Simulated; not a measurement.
# Atoms in Ba₃Zr₂O₇

Ba₃Zr₂O₇, tetragonal, space group I4/mmm (No. 139), a = 4.204 Å and c = 21.851 Å. This is the relaxed structure, by r²SCAN.

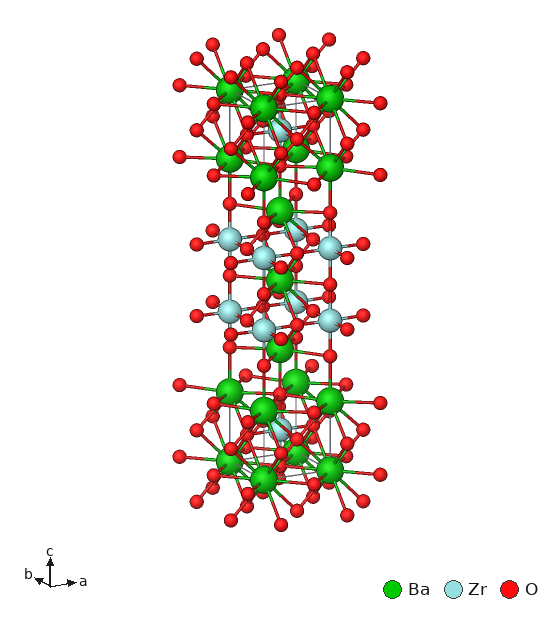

Atoms beyond the cell are drawn where they complete the neighbours of those inside.

Of the 6 Ba atoms in the cell, 2 have twelve O neighbours, 2.97 Å away, at the corners of a regular cuboctahedron. The other 4 have nine O neighbours, one at 2.64 Å and eight at 2.87–2.98 Å. Around each Zr lie six O, at the corners of an octahedron, 2.09–2.13 Å away. The ZrO₆ octahedra share corners with one another. Taken together, the bonds run through the whole crystal in three dimensions.

The conventional cell holds 2 formula units in 386.2 Å³, which makes a density of 6.08 g/cm³. The structure is taken as given: this run doesn't tell whether it is the form that the compound takes at room conditions.

Measured cost: 8.3 min on 1 thread of Arm Neoverse V1, shared host (cell relaxation, r2SCAN, Ba3Zr2O7, 12 atoms, k-mesh 9×9×9, cutoff 500 eV).
